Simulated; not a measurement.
# GdTlSe₂: which moments are parallel?

GdTlSe₂ in the trigonal space group R3̄m. Collinear spins, PBEsol+U. Arrows show the moments; their direction in space is only a way to draw them. Other atoms are drawn small. Thin lines mark a cell that repeats in the calculation.

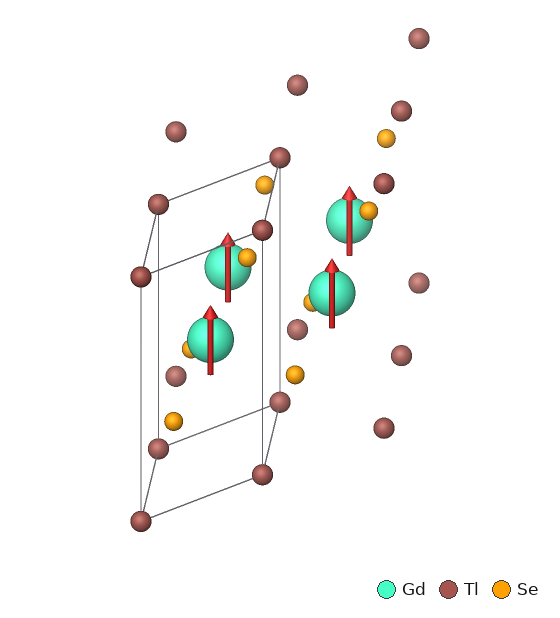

The Gd atoms carry 7.01 μB each, as the program attributes them to the atoms. The cell that ran holds one such atom, so the moments of all Gd atoms are parallel by construction. Whether this order is the lowest in energy takes runs of other orders to tell.

Run time: 21 s on 2 threads of Arm Neoverse V1, shared host (SCF, PBEsol+U, spin-polarised, GdTlSe2, 4 atoms, k-mesh 6×6×6, cutoff 420 eV).
